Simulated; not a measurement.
# BeH2 (Ibam): the host for defect calculations, part 3 of 3

Aim: the runs on the perfect crystal BeH2 (Ibam) that a defect calculation needs first.

Plane-wave PAW DFT, PBEsol; single point of the host's primitive cell on a dense mesh (the session's first sound run).

So far: Set-up; Primitive cell on a dense mesh; Self-consistent run; Defect free supercell relaxed from its symmetric sites.

## Step 5: Defect free supercell relaxed from displaced atoms

This step: plane-wave PAW DFT, PBEsol; relaxation of the defect-free supercell from random displacements, a test of the host's stability.

Input file pristine.rattled/input.yaml:

```yaml
crystal:
  lattice:
    - [11.9799784523, 0.0, 0.0]
    - [3.9933261508, -8.7573595481, 7.5377721599]
    - [3.9933261508, -8.7573595481, -7.5377721599]
  atoms:
    - { symbol: Be, position: [0.1666666667, 0.125, 0.375] }
    - { symbol: Be, position: [0.1666666667, 0.375, 0.125] }
    - { symbol: Be, position: [0.2622729237, 0.4159532497, 0.4159532497] }
    - { symbol: Be, position: [0.1831227433, 0.1659532498, 0.1659532498] }
    - { symbol: Be, position: [0.15021059, 0.3340467503, 0.3340467503] }
    - { symbol: Be, position: [0.0710604097, 0.0840467502, 0.0840467502] }
    - { symbol: H, position: [0.2170285401, 0.3717730165, 0.217777665] }
    - { symbol: H, position: [0.2170285401, 0.217777665, 0.3717730165] }
    - { symbol: H, position: [0.0566043389, 0.467777665, 0.1217730165] }
    - { symbol: H, position: [0.2767289944, 0.3782269835, 0.032222335] }
    - { symbol: H, position: [0.3071268954, 0.1598645711, 0.1598645711] }
    - { symbol: H, position: [0.1463870098, 0.4098645711, 0.4098645711] }
    - { symbol: H, position: [0.0262064379, 0.3401354289, 0.3401354289] }
    - { symbol: H, position: [0.1869463236, 0.0901354289, 0.0901354289] }
    - { symbol: H, position: [0.0566043389, 0.1217730165, 0.467777665] }
    - { symbol: H, position: [0.2767289944, 0.032222335, 0.3782269835] }
    - { symbol: H, position: [0.1163047933, 0.282222335, 0.1282269835] }
    - { symbol: H, position: [0.1163047933, 0.1282269835, 0.282222335] }
    - { symbol: Be, position: [0.1666666667, 0.125, 0.875] }
    - { symbol: Be, position: [0.1666666667, 0.375, 0.625] }
    - { symbol: Be, position: [0.2622729237, 0.4159532497, 0.9159532498] }
    - { symbol: Be, position: [0.1831227433, 0.1659532498, 0.6659532498] }
    - { symbol: Be, position: [0.15021059, 0.3340467503, 0.8340467502] }
    - { symbol: Be, position: [0.0710604097, 0.0840467502, 0.5840467502] }
    - { symbol: H, position: [0.2170285401, 0.3717730165, 0.717777665] }
    - { symbol: H, position: [0.2170285401, 0.217777665, 0.8717730165] }
    - { symbol: H, position: [0.0566043389, 0.467777665, 0.6217730165] }
    - { symbol: H, position: [0.2767289944, 0.3782269835, 0.532222335] }
    - { symbol: H, position: [0.3071268954, 0.1598645711, 0.6598645711] }
    - { symbol: H, position: [0.1463870098, 0.4098645711, 0.9098645711] }
[... 180 atom lines left out ...]
    - { symbol: H, position: [0.6928731046, 0.8401354289, 0.8401354289] }
    - { symbol: H, position: [0.8536129902, 0.5901354289, 0.5901354289] }
    - { symbol: H, position: [0.7232710056, 0.6217730165, 0.967777665] }
    - { symbol: H, position: [0.9433956611, 0.532222335, 0.8782269835] }
    - { symbol: H, position: [0.7829714599, 0.782222335, 0.6282269835] }
    - { symbol: H, position: [0.7829714599, 0.6282269835, 0.782222335] }
basis:
  ecutwfc: 420
  xc_grid: 2
hamiltonian:
  xc: pbesol
kpoints:
  mp_grid: { grid: [1, 1, 1] }
scf:
  occupations: { method: fermi_dirac, width: 0.01 }
  max_iter: 80
output:
  forces: true
relax:
  f_tol: 0.01
  max_steps: 120
  random_displacement: { amplitude: 0.08, seed: 57 }
checkpoint:
  write: "../pristine.rattled.run"
  compress: false
  write_wavefunctions: false
  write_every: 100000
```

Run with:

```sh
$ dft run input.yaml --threads 4 --pin off --max-ram 7536MiB --backend cpu --events-out ev --progress --plain --runs-dir out
```

Numbers of over 12 decimals in the logs are rounded to 6 here.

What it wrote:

```text
[...]
Crystal: 216 atoms, lattice volume = 1581.620 Å³
Basis set: ecut = 420 eV, 30935 PW (Γ), exchange–correlation on 162×180×180 points (8 copies of the dense FFT grid, shifted against one another)
Bands: 360, of which v1, the nominal top of the filled ones, is band 144 counted from 1 (143 counted from 0)
Symmetry: 1 space group operations
k-points: 1
[...]
SCF iter   1: F=—  HF=-8760.368910 eV  |F-HF|=—  |Δ(HF+E_count)|=         —  Δρ=9.22e-3  dr2=9.31e-1  ethr=1.77e-3  ⟨swp⟩=8.0  Hψ=2183  notcnv=0  defer=55
[...]
SCF iter   6: F=-8760.154132 eV  HF=-8760.154132 eV  |F-HF|=1.05e-7  |Δ(HF+E_count)|=   4.04e-6  Δρ=2.78e-6  dr2=1.64e-7  ethr=8.68e-10  ⟨swp⟩=3.0  Hψ=652  notcnv=0
SCF 1 converged in 6 iterations: F = -8760.154132 eV  dr2 = 1.64e-7
[...]
relax step   1: F+E_penalty+E_count = -8760.15413176 eV  Δ(F+E_penalty+E_count) = +0.000e0 eV  max|allowed force component| = 1.701e0 eV/Å  Δτ_max = 0.0000 Å  (6 SCF iters, dr2 threshold 2.50e-6 eV, accepted)
[...]
relax step   2: F+E_penalty+E_count = -8764.74166675 eV  Δ(F+E_penalty+E_count) = -4.588e0 eV  max|allowed force component| = 7.573e-1 eV/Å  Δτ_max = 0.1029 Å  (5 SCF iters, dr2 threshold 1.00e-4 eV, accepted)
relax step   3: F+E_penalty+E_count = -8765.74073728 eV  Δ(F+E_penalty+E_count) = -9.991e-1 eV  max|allowed force component| = 3.396e-2 eV/Å  Δτ_max = 0.0647 Å  (5 SCF iters, dr2 threshold 3.58e-5 eV, accepted)
relax step   4: F+E_penalty+E_count = -8765.74073764 eV  Δ(F+E_penalty+E_count) = -3.623e-7 eV  max|allowed force component| = 3.393e-2 eV/Å  Δτ_max = 0.0000 Å  (3 SCF iters, accepted)
relax step   5: F+E_penalty+E_count = -8765.71978339 eV  Δ(F+E_penalty+E_count) = +2.095e-2 eV  max|allowed force component| = 9.630e-2 eV/Å  Δτ_max = 0.0387 Å  (6 SCF iters, rejected (line search))
SCF iter   1: F=—  HF=-8765.768636 eV  |F-HF|=—  |Δ(HF+E_count)|=         —  Δρ=2.83e-3  dr2=9.87e-2  ethr=3.48e-4  ⟨swp⟩=4.0  Hψ=828  notcnv=0  defer=197
[...]
SCF iter   6: F=-8765.745330 eV  HF=-8765.745330 eV  |F-HF|=2.17e-9  |Δ(HF+E_count)|=   2.16e-7  Δρ=5.38e-7  dr2=7.12e-9  ethr=3.47e-11  ⟨swp⟩=3.0  Hψ=652  notcnv=0
SCF 6 converged in 6 iterations: F = -8765.745330 eV  dr2 = 7.12e-9
relax step   6: F+E_penalty+E_count = -8765.74532981 eV  Δ(F+E_penalty+E_count) = -4.592e-3 eV  max|allowed force component| = 9.989e-3 eV/Å  Δτ_max = 0.0193 Å  (6 SCF iters, accepted)
SCF converged after 6 iterations
Free energy (F): -8765.745330 eV
[...]
Internal energy: -8765.745330 eV  (E = F + TS)
E sigma→0 (E₀):  -8765.745330 eV
Fermi energy:    1.478566 eV
[...]
--- Forces (eV/Å), atoms counted from 1 ---
  atom   1  Be    -0.00367129     0.00065914    -0.00465278
  atom   2  Be     0.00117083    -0.00099810     0.00359140
  atom   3  Be     0.00168028    -0.00080446    -0.00183256
  atom   4  Be     0.00366121    -0.00291759    -0.00126690
  atom   5  Be    -0.00533519     0.00262963     0.00218041
  atom   6  Be    -0.00088353    -0.00083152     0.00048026
  atom   7  H      0.00093746     0.00011477     0.00114534
  atom   8  H     -0.00142064     0.00120018    -0.00327282
  atom   9  H      0.00000821    -0.00103427     0.00344138
  atom  10  H      0.00202512     0.00384459     0.00693427
  atom  11  H     -0.00155410    -0.00163888     0.00002043
  atom  12  H     -0.00042702     0.00461287     0.00022162
  atom  13  H      0.00245136     0.00416383     0.00059576
  atom  14  H     -0.00214164    -0.00455724     0.00009359
  atom  15  H     -0.00515986    -0.00609629    -0.00579899
  atom  16  H      0.00211769     0.00313899    -0.00512869
  atom  17  H      0.00115536     0.00026218     0.00133253
  atom  18  H      0.00369284    -0.00135936    -0.00475488
  atom  19  Be     0.00031912     0.00155514    -0.00417277
  atom  20  Be    -0.00277310    -0.00115717     0.00124109
  atom  21  Be     0.00340648    -0.00219698     0.00008574
  atom  22  Be     0.00028816    -0.00224570    -0.00034349
  atom  23  Be    -0.00604310     0.00080552     0.00040725
  atom  24  Be    -0.00679446    -0.00423795     0.00153775
  atom  25  H     -0.00265358     0.00273598     0.00357060
  atom  26  H     -0.00316207     0.00081093    -0.00331734
  atom  27  H      0.00040344     0.00008657     0.00249589
  atom  28  H      0.00220117     0.00393920     0.00314794
  atom  29  H     -0.00174004    -0.00528184     0.00188255
  atom  30  H      0.00268391     0.00432277     0.00123498
  atom  31  H      0.00341184     0.00612832     0.00216129
  atom  32  H      0.00100723    -0.00225387     0.00034915
  atom  33  H     -0.00079255    -0.00155625    -0.00422015
  atom  34  H      0.00149182     0.00175376    -0.00864468
  atom  35  H      0.00146772    -0.00141821     0.00588020
  atom  36  H      0.00489906    -0.00315375    -0.00272763
  atom  37  Be     0.00114223     0.00171211    -0.00258238
  atom  38  Be    -0.00009017    -0.00165358     0.00063335
  atom  39  Be     0.00259413     0.00021855    -0.00331518
  atom  40  Be     0.00083678    -0.00052543    -0.00214791
[...]
atom 205  H     -0.00097842     0.00209100     0.00310007
  atom 206  H     -0.00348639     0.00251835    -0.00352876
  atom 207  H     -0.00304452    -0.00339509     0.00930523
  atom 208  H      0.00083929    -0.00031414     0.00998864
  atom 209  H     -0.00063596    -0.00336704    -0.00174060
  atom 210  H      0.00143710     0.00351322    -0.00105194
  atom 211  H      0.00293027     0.00253898    -0.00082771
  atom 212  H      0.00289587    -0.00430985     0.00052260
  atom 213  H     -0.00084939    -0.00243136    -0.00501745
  atom 214  H      0.00277870     0.00236068    -0.00459046
  atom 215  H      0.00369923    -0.00638794     0.00621196
  atom 216  H      0.00241413    -0.00138259    -0.00518970
  max |Σ_I F_I| component: 4.30e-6 eV/Å
--- Relaxed structure (6 steps of the walk, 5 accepted, 0 SCFs on fresh bases) ---
  F+E_penalty+E_count = -8765.74532981 eV   max|allowed force component| = 9.989e-3 eV/Å
  atoms:
    - { symbol: Be, position: [0.166716, 0.125553, 0.374454] }
    - { symbol: Be, position: [0.166362, 0.375029, 0.125308] }
    - { symbol: Be, position: [0.261833, 0.416368, 0.416114] }
    - { symbol: Be, position: [0.183203, 0.166103, 0.165646] }
    - { symbol: Be, position: [0.149816, 0.334442, 0.334267] }
    - { symbol: Be, position: [0.071234, 0.084111, 0.083823] }
    - { symbol: H, position: [0.216574, 0.371947, 0.218001] }
    - { symbol: H, position: [0.216898, 0.218224, 0.371501] }
    - { symbol: H, position: [0.056490, 0.468030, 0.121798] }
    - { symbol: H, position: [0.276256, 0.378679, 0.032412] }
    - { symbol: H, position: [0.306913, 0.159833, 0.159488] }
    - { symbol: H, position: [0.146481, 0.409989, 0.409906] }
    - { symbol: H, position: [0.026090, 0.340589, 0.340612] }
    - { symbol: H, position: [0.186611, 0.090442, 0.090084] }
    - { symbol: H, position: [0.057030, 0.121694, 0.467517] }
    - { symbol: H, position: [0.276521, 0.032459, 0.377835] }
    - { symbol: H, position: [0.116215, 0.282329, 0.128283] }
    - { symbol: H, position: [0.116176, 0.128860, 0.281888] }
    - { symbol: Be, position: [0.166397, 0.125674, 0.874594] }
    - { symbol: Be, position: [0.166526, 0.375019, 0.625371] }
    - { symbol: Be, position: [0.261765, 0.416421, 0.916171] }
    - { symbol: Be, position: [0.183299, 0.165946, 0.665832] }
    - { symbol: Be, position: [0.149808, 0.334495, 0.834288] }
    - { symbol: Be, position: [0.071384, 0.084003, 0.583795] }
    - { symbol: H, position: [0.216687, 0.372051, 0.718095] }
    - { symbol: H, position: [0.216868, 0.218233, 0.871415] }
    - { symbol: H, position: [0.056552, 0.467937, 0.621896] }
    - { symbol: H, position: [0.276313, 0.378743, 0.532352] }
    - { symbol: H, position: [0.307018, 0.159326, 0.659903] }
    - { symbol: H, position: [0.146399, 0.409953, 0.910044] }
    - { symbol: H, position: [0.026039, 0.340663, 0.840759] }
    - { symbol: H, position: [0.186640, 0.090388, 0.590214] }
    - { symbol: H, position: [0.056583, 0.122144, 0.967669] }
    - { symbol: H, position: [0.276297, 0.032694, 0.877998] }
    - { symbol: H, position: [0.116451, 0.282206, 0.628473] }
    - { symbol: H, position: [0.116052, 0.128686, 0.781983] }
    - { symbol: Be, position: [0.166498, 0.625416, 0.374589] }
    - { symbol: Be, position: [0.166580, 0.874937, 0.125230] }
    - { symbol: Be, position: [0.261741, 0.916344, 0.416074] }
    - { symbol: Be, position: [0.183142, 0.666034, 0.165789] }
    - { symbol: Be, position: [0.149741, 0.834445, 0.334056] }
    - { symbol: Be, position: [0.071101, 0.584202, 0.083811] }
    - { symbol: H, position: [0.216859, 0.871838, 0.217912] }
    - { symbol: H, position: [0.216682, 0.718159, 0.371306] }
    - { symbol: H, position: [0.056720, 0.967898, 0.121649] }
    - { symbol: H, position: [0.276363, 0.878539, 0.032177] }
    - { symbol: H, position: [0.306845, 0.659734, 0.159524] }
    - { symbol: H, position: [0.146414, 0.909909, 0.409771] }
    - { symbol: H, position: [0.026012, 0.840889, 0.340174] }
    - { symbol: H, position: [0.186445, 0.590648, 0.090035] }
    - { symbol: H, position: [0.056706, 0.621778, 0.467620] }
    - { symbol: H, position: [0.276485, 0.532490, 0.377973] }
    - { symbol: H, position: [0.116202, 0.782275, 0.128561] }
    - { symbol: H, position: [0.116201, 0.628464, 0.281972] }
    - { symbol: Be, position: [0.166456, 0.625630, 0.874625] }
    - { symbol: Be, position: [0.166471, 0.874878, 0.625370] }
    - { symbol: Be, position: [0.261744, 0.916494, 0.915987] }
    - { symbol: Be, position: [0.183206, 0.666003, 0.665671] }
    - { symbol: Be, position: [0.149733, 0.834527, 0.834184] }
    - { symbol: Be, position: [0.071161, 0.584097, 0.583816] }
    - { symbol: H, position: [0.216922, 0.871642, 0.717986] }
    - { symbol: H, position: [0.216623, 0.718331, 0.871634] }
    - { symbol: H, position: [0.056590, 0.967899, 0.621963] }
    - { symbol: H, position: [0.276230, 0.878658, 0.532344] }
[...]
- { symbol: Be, position: [0.499627, 0.125699, 0.374682] }
    - { symbol: Be, position: [0.499837, 0.375049, 0.125304] }
    - { symbol: Be, position: [0.595070, 0.416392, 0.416141] }
    - { symbol: Be, position: [0.516575, 0.165894, 0.165861] }
    - { symbol: Be, position: [0.483126, 0.334525, 0.334105] }
    - { symbol: Be, position: [0.404544, 0.084083, 0.083905] }
[...]
- { symbol: Be, position: [0.499852, 0.125748, 0.874670] }
    - { symbol: Be, position: [0.499825, 0.374964, 0.625254] }
    - { symbol: Be, position: [0.595122, 0.416453, 0.916106] }
    - { symbol: Be, position: [0.516613, 0.166036, 0.665765] }
    - { symbol: Be, position: [0.483118, 0.334471, 0.834260] }
    - { symbol: Be, position: [0.404636, 0.084118, 0.583821] }
[...]
- { symbol: Be, position: [0.499903, 0.625654, 0.374564] }
    - { symbol: Be, position: [0.499787, 0.874925, 0.125243] }
    - { symbol: Be, position: [0.595095, 0.916387, 0.416054] }
    - { symbol: Be, position: [0.516512, 0.666060, 0.165698] }
[...]
- { symbol: Be, position: [0.833111, 0.625469, 0.374654] }
    - { symbol: Be, position: [0.833345, 0.874728, 0.125272] }
    - { symbol: Be, position: [0.928428, 0.916272, 0.416118] }
    - { symbol: Be, position: [0.849760, 0.666023, 0.165760] }
    - { symbol: Be, position: [0.816465, 0.834439, 0.334123] }
    - { symbol: Be, position: [0.737838, 0.584137, 0.083785] }
[...]
- { symbol: Be, position: [0.833131, 0.625696, 0.874641] }
    - { symbol: Be, position: [0.833249, 0.874631, 0.625274] }
    - { symbol: Be, position: [0.928399, 0.916403, 0.916165] }
    - { symbol: Be, position: [0.849822, 0.665955, 0.665697] }
    - { symbol: Be, position: [0.816425, 0.834579, 0.834187] }
    - { symbol: Be, position: [0.737875, 0.584025, 0.583841] }
    - { symbol: H, position: [0.883482, 0.871668, 0.717917] }
    - { symbol: H, position: [0.883341, 0.718374, 0.871698] }
    - { symbol: H, position: [0.723538, 0.967759, 0.621675] }
    - { symbol: H, position: [0.943172, 0.877769, 0.532240] }
    - { symbol: H, position: [0.973520, 0.659909, 0.659291] }
    - { symbol: H, position: [0.813051, 0.910293, 0.909654] }
    - { symbol: H, position: [0.692698, 0.840872, 0.840379] }
    - { symbol: H, position: [0.853196, 0.590271, 0.590193] }
    - { symbol: H, position: [0.723245, 0.622074, 0.967602] }
    - { symbol: H, position: [0.942955, 0.532642, 0.878213] }
    - { symbol: H, position: [0.782783, 0.782093, 0.628321] }
    - { symbol: H, position: [0.782868, 0.628770, 0.781966] }
```

The job ended after 41 s (4 threads of Intel Xeon Platinum 8488C (Sapphire Rapids), shared host; peak memory 2 GiB; 2.3 min of CPU time).

The steps of the relaxation:

| step | energy less that of the first step (eV) | largest force component (eV/Å) |
| --- | --- | --- |
| 1 | 0.0000 | 1.7006 |
| 2 | -4.5875 | 0.7573 |
| 3 | -5.5866 | 0.0340 |
| 4 | -5.5866 | 0.0339 |
| 5 | -5.5657 | 0.0963 |
| 6 | -5.5912 | 0.0100 |

Relaxation step 5 was tried and not accepted.

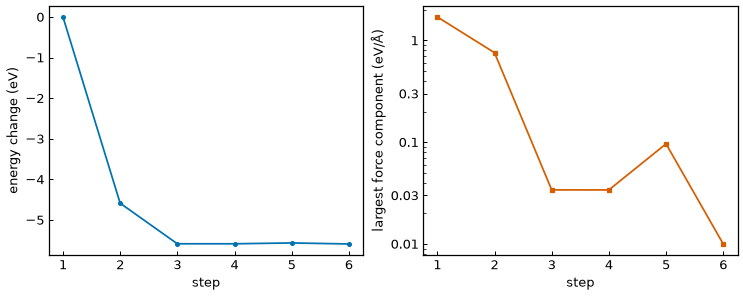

Energy and largest force along the relaxation.

The atoms that moved most (Å, from the sites as typed, ahead of the random displacement, the mean shift of all atoms taken out):

| atom | dx | dy | dz | length |
| --- | --- | --- | --- | --- |
| H193 | 0.003 | -0.005 | 0.008 | 0.010 |
| H31 | 0.004 | -0.008 | -0.003 | 0.009 |
| H29 | -0.002 | 0.006 | -0.006 | 0.009 |
| H80 | -0.001 | 0.005 | 0.008 | 0.009 |
| H208 | -0.003 | 0.006 | -0.006 | 0.009 |
| H88 | -0.004 | -0.007 | -0.002 | 0.008 |
| H83 | -0.003 | 0.006 | -0.005 | 0.008 |
| H209 | -0.004 | 0.007 | 0.003 | 0.008 |

The relaxation ends 26 meV an atom lower than the displaced start, with a largest force component of 0.0100 eV/Å.

## Step 6: What came out

| Property | Result |
| --- | --- |
| supercell relaxed in its symmetry less the displaced and relaxed one | -0.001 eV |
| energy an atom at the zone centre alone less that on the dense mesh | 0.003 eV |

What this shows: Step 5: The energy fell by 5.591 eV from the randomly displaced start; against the sites as typed, H193 ends farthest off, by 0.01 Å, once the mean shift is taken out. The displaced cell ends within 0.01 eV of the symmetric one relaxed in its symmetry, so no lower structure shows in this supercell. All at zero temperature.

[Logs are printed without paths, hosts, clocks, repeated set-up lines and the standing remarks that a program may print on its own settings, such as how far it seeks lower states.]

[Hosts, paths, dates, database ids (printed as entryN), source tags and the programs' standing remarks are cut or masked in the printed files.]

[Runs of the host that timed out are not shown.]

[For some hosts the program warned that the k-mesh of the response run may be too coarse for force constants and the static dielectric constant; such warnings are not always shown.]
